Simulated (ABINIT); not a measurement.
# Positron calculation of Cu (part 1 of 2)

The run: positron calculation of Cu (P-1, 1 atom in the cell). Method and program: Kohn-Sham DFT of a periodic cell, LDA, JTH PAW LDA v2.0, no spin polarisation (ABINIT 10.8.3).

The structure derives from a Materials Project entry.

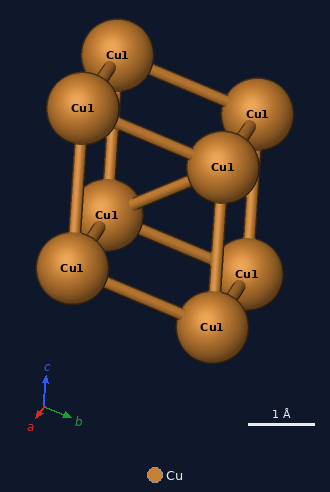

Fig. 1: The structure as given in the input (ball-and-stick view of the cell of the calculation, seen slightly off an axis; atoms are numbered from 1 in the order of the input). An atom can appear more than once, as a periodic image. Near neighbours in the periodic cell (some may lie outside the picture): Cu has 8 Cu at 2.44 to 2.48 Å.

## Input
```
ndtset 2

pp_dirpath "./"
pseudos "Cu.LDA_PW-JTH.xml"

structure "poscar:POSCAR"
natom 1
chkprim 0
chksymtnons 0
tolsym 1.0e-6

ecut 26.0
pawecutdg 48.0

ixc 7

nstep 80

iomode 3
prteig 0
prtebands 0
prtwf 0

kptopt1 1
ngkpt1 9 9 9
nshiftk1 1
shiftk1 0.0 0.0 0.0
nband1 14
occopt1 3
tsmear1 0.1 eV
tolvrs1 1.0e-10
prtden1 1

positron2 1
ixcpositron2 1
getden2 1
kptopt2 0
nkpt2 1
kpt2 0.0 0.0 0.0
nband2 1
occopt2 2
occ2 1.0
posocc2 1.0
toldfe2 1.0e-7
nline2 10
nnsclo2 2
optforces2 0
optstress2 0
prtden2 0
```

## File POSCAR
```
Cu
1.0
   -1.4539857600      1.4643106900      1.3739820400
    1.4487133000     -1.4679854000      1.3723068300
    1.4251542200      1.4391538600     -1.3778349000
Cu
1
Direct
    0.0000000000      0.0000000000      0.0000000000  Cu
```

Command:
```bash
abinit run.abi > log 2>&1
```

## Log
```
.Version 10.8.3 of ABINIT
 DATASET    1 : space group P-1 (#  2); Bravais aP (primitive triclinic)
================================================================================
 Values of the parameters that define the memory need for DATASET  1.
     intxc =       0    ionmov =       0      iscf =      17    lmnmax =      18
     lnmax =       6     mgfft =      24  mpssoang =       3    mqgrid =    3001
     natom =       1  nloc_mem =       2    nspden =       1   nspinor =       1
    nsppol =       1      nsym =       2    n1xccc =       1    ntypat =       1
    occopt =       3   xclevel =       1
       mpw =         500          nfft =       13824          nkpt =         365
 PAW method is used; the additional fine FFT grid is defined by:
   mgfftf=        30    nfftf =     27000
================================================================================
================================================================================

 DATASET    2 : space group P-1 (#  2); Bravais aP (primitive triclinic)
================================================================================
 Values of the parameters that define the memory need for DATASET  2.
     intxc =       0    ionmov =       0      iscf =      17    lmnmax =      18
     lnmax =       6     mgfft =      24  mpssoang =       3    mqgrid =    3001
     natom =       1  nloc_mem =       2    nspden =       1   nspinor =       1
    nsppol =       1      nsym =       2    n1xccc =       1    ntypat =       1
    occopt =       2   xclevel =       1
       mpw =         250          nfft =       13824          nkpt =           1
 PAW method is used; the additional fine FFT grid is defined by:
   mgfftf=        30    nfftf =     27000
================================================================================
================================================================================

--------------------------------------------------------------------------------
------------- Echo of variables that govern the present computation ------------
--------------------------------------------------------------------------------
 -outvars: echo values of preprocessed input variables --------
            acell      1.0000000000E+00  1.0000000000E+00  1.0000000000E+00 Bohr
              amu      6.35460000E+01
          chkprim           0
      chksymtnons           0
             ecut      2.60000000E+01 Hartree
           getden1          0
           getden2          1
                       outvar_i_n : Printing only first  50 k-points.
              ixc           7
           jdtset        1    2
                       outvar_i_n : Printing only first  50 k-points.
           kptopt1          1
           kptopt2          0
         kptrlatt        9    0    0      0    9    0      0    0    9
          kptrlen1     4.14835045E+01
          kptrlen2     3.00000000E+01
            natom           1
            nband1         14
            nband2          1
           ndtset           2
            ngfft          24      24      24
          ngfftdg          30      30      30
             nkpt1        365
             nkpt2          1
            nline1          4
            nline2         10
           nnsclo1          0
           nnsclo2          2
            nstep          80
             nsym           2
           ntypat           1
                       prtocc : prtvol=0, do not print more k-points.
           occopt1          3
           occopt2          2
        optforces1          2
        optforces2          0
        optstress1          1
        optstress2          0
        pawecutdg      4.80000000E+01 Hartree
         positron1          0
         positron2          1
           prtden1          1
           prtden2          0
        prtebands           0
           prteig           0
            prtwf           0
            rprim     -2.7476348774E+00  2.7671461673E+00  2.5964497575E+00
                       2.7376713720E+00 -2.7740903628E+00  2.5932840694E+00
                       2.6931511630E+00  2.7196066484E+00 -2.6037306077E+00
           shiftk1     0.00000000E+00  0.00000000E+00  0.00000000E+00
           shiftk2     5.00000000E-01  5.00000000E-01  5.00000000E-01
          spgroup           2
           toldfe1     0.00000000E+00 Hartree
           toldfe2     1.00000000E-07 Hartree
           tolsym      1.00000000E-06
           tolvrs1     1.00000000E-10
           tolvrs2     0.00000000E+00
           tsmear1     3.67493222E-03 Hartree
           tsmear2     1.00000000E-02 Hartree
            typat      1
           useylm           1
                       outvars : Printing only first  50 k-points.
            znucl       29.00000

================================================================================

 chkinp: Checking input parameters for consistency, jdtset=   1.

 chkinp: Checking input parameters for consistency, jdtset=   2.

================================================================================
== DATASET  1 ==================================================================

--- !DatasetInfo
iteration_state: {dtset: 1, }
dimensions: {natom: 1, nkpt: 365, mband: 14, nsppol: 1, nspinor: 1, nspden: 1, mpw: 500, }
cutoff_energies: {ecut:  26.0, pawecutdg:  48.0, }
electrons: {nelect:   1.90000000E+01, charge:   0.00000000E+00, occopt:   3.00000000E+00, tsmear:   3.67493222E-03, }
meta: {optdriver: 0, ionmov: 0, optcell: 0, iscf: 17, paral_kgb: 0, }
...

 Exchange-correlation functional for the present dataset will be:
  LDA: Perdew-Wang 92 LSD fit to Ceperley-Alder data - ixc=7
  J.P.Perdew and Y.Wang, PRB 45, 13244 (1992)

 Real(R)+Recip(G) space primitive vectors, cartesian coordinates (Bohr,Bohr^-1):
 R(1)= -2.7476349  2.7671462  2.5964498  G(1)=  0.0022024  0.1825351  0.1929366
 R(2)=  2.7376714 -2.7740904  2.5932841  G(2)=  0.1845265  0.0020885  0.1930452
 R(3)=  2.6931512  2.7196066 -2.6037306  G(3)=  0.1859823  0.1841048  0.0006034
 Unit cell volume ucvol=  7.7312627E+01 bohr^3
 Angles (23,13,12)=  1.08632335E+02  1.07814216E+02  1.12704173E+02 degrees

 Coarse grid specifications (used for wave-functions):

 getcut: wavevector=  0.0000  0.0000  0.0000  ngfft=  24  24  24
         ecut(hartree)=     26.000   => boxcut(ratio)=   2.23532

 getcut : COMMENT -
  Note that boxcut > 2.2 ; recall that boxcut=Gcut(box)/Gcut(sphere) = 2
  is sufficient for exact treatment of convolution.
  Such a large boxcut is a waste : you could raise ecut
  e.g. ecut=   32.478375 Hartrees makes boxcut=2

 Fine grid specifications (used for densities):

 getcut: wavevector=  0.0000  0.0000  0.0000  ngfft=  30  30  30
         ecut(hartree)=     48.000   => boxcut(ratio)=   2.05471

--- Pseudopotential description ------------------------------------------------
- pspini: atom type   1  psp file is ./Cu.LDA_PW-JTH.xml
 Pseudopotential format is: paw10
 basis_size (lnmax)=  6 (lmn_size= 18), orbitals=   0   0   1   1   2   2
 Spheres core radius: rc_sph= 2.00090475
 Shapefunction is SIN type: shapef(r)=[sin(pi*r/rshp)/(pi*r/rshp)]**2
 Radius for shape functions =  1.80603571
 Compensation charge density is not taken into account in XC energy/potential

   6.90398489E+02                                ecore*ucvol(ha*bohr**3)
--------------------------------------------------------------------------------

================================================================================

--- !BeginCycle
iteration_state: {dtset: 1, }
solver: {iscf: 17, nstep: 80, nline: 4, wfoptalg: 10, }
tolerances: {tolvrs: 1.00E-10, }
...

     iter   Etot(hartree)      deltaE(h)  residm     nres2
 ETOT  1  -194.67384588997    -1.947E+02 5.774E+01 1.555E+01
 ETOT  2  -198.37212371276    -3.698E+00 3.059E-01 1.059E+02
 ETOT  3  -198.17066394876     2.015E-01 1.244E-01 1.973E+01
 ETOT  4  -198.11003014890     6.063E-02 1.754E-01 1.301E+00
 ETOT  5  -198.10565634879     4.374E-03 2.967E-01 5.438E-01
 ETOT  6  -198.10417374546     1.483E-03 4.619E-03 2.206E-01
 ETOT  7  -198.10324782907     9.259E-04 1.801E-03 1.612E-02
 ETOT  8  -198.10317510357     7.273E-05 1.784E-03 6.010E-05
 ETOT  9  -198.10317776155    -2.658E-06 1.292E-03 7.982E-06
 ETOT 10  -198.10317798166    -2.201E-07 1.249E-03 1.009E-04
 ETOT 11  -198.10317774722     2.344E-07 5.369E-04 8.634E-06
 ETOT 12  -198.10317773719     1.002E-08 5.860E-04 1.016E-06
 ETOT 13  -198.10317773609     1.107E-09 2.075E-04 4.288E-07
 ETOT 14  -198.10317773511     9.776E-10 2.213E-04 2.053E-08
 ETOT 15  -198.10317773507     4.161E-11 7.658E-05 1.038E-10
 ETOT 16  -198.10317773507    -2.757E-12 7.665E-05 1.584E-10
 ETOT 17  -198.10317773507     3.695E-13 2.774E-05 3.118E-12

 At SCF step   17       nres2   =  3.12E-12 < tolvrs=  1.00E-10 =>converged.

 Cartesian components of stress tensor (hartree/bohr^3)
  sigma(1 1)=  2.37161369E-04  sigma(3 2)= -1.14631972E-05
  sigma(2 2)=  2.19683770E-04  sigma(3 1)= -1.52303031E-05
  sigma(3 3)=  2.96872283E-04  sigma(2 1)= -8.18936227E-05

--- !ResultsGS
iteration_state: {dtset: 1, }
comment   : Summary of ground state results
lattice_vectors:
- [ -2.7476349,   2.7671462,   2.5964498, ]
- [  2.7376714,  -2.7740904,   2.5932841, ]
- [  2.6931512,   2.7196066,  -2.6037306, ]
lattice_lengths: [   4.68488,    4.68140,    4.62912, ]
lattice_angles: [108.632, 107.814, 112.704, ] # degrees, (23, 13, 12)
lattice_volume:   7.7312627E+01
convergence: {deltae:  3.695E-13, res2:  3.118E-12, residm:  2.774E-05, diffor: null, }
etotal    :  -1.98103178E+02
entropy   :   0.00000000E+00
fermie    :   2.67125038E-01
cartesian_stress_tensor: # hartree/bohr^3
- [  2.37161369E-04,  -8.18936227E-05,  -1.52303031E-05, ]
- [ -8.18936227E-05,   2.19683770E-04,  -1.14631972E-05, ]
- [ -1.52303031E-05,  -1.14631972E-05,   2.96872283E-04, ]
pressure_GPa:  -7.3917E+00
xred      :
- [  0.0000E+00,   0.0000E+00,   0.0000E+00, Cu]
cartesian_forces: # hartree/bohr
- [ -0.00000000E+00,  -0.00000000E+00,  -0.00000000E+00, ]
force_length_stats: {min:   0.00000000E+00, max:   0.00000000E+00, mean:   0.00000000E+00, }
...

 Integrated electronic density in atomic spheres:
 ------------------------------------------------
 Atom  Sphere_radius  Integrated_density
    1        2.00090         17.38909572

================================================================================

 ----iterations are completed or convergence reached----

 Mean square residual over all n,k,spin=   12.333E-09; max=  27.736E-06
 reduced coordinates (array xred) for    1 atoms
       0.000000000000      0.000000000000      0.000000000000
 rms dE/dt=  0.0000E+00; max dE/dt=  0.0000E+00; dE/dt below (all hartree)
    1       0.000000000000      0.000000000000      0.000000000000

 cartesian coordinates (angstrom) at end:
    1      0.00000000000000     0.00000000000000     0.00000000000000

 cartesian forces (hartree/bohr) at end:
    1     -0.00000000000000    -0.00000000000000    -0.00000000000000
 frms,max,avg= 0.0000000E+00 0.0000000E+00   0.000E+00  0.000E+00  0.000E+00 h/b
```
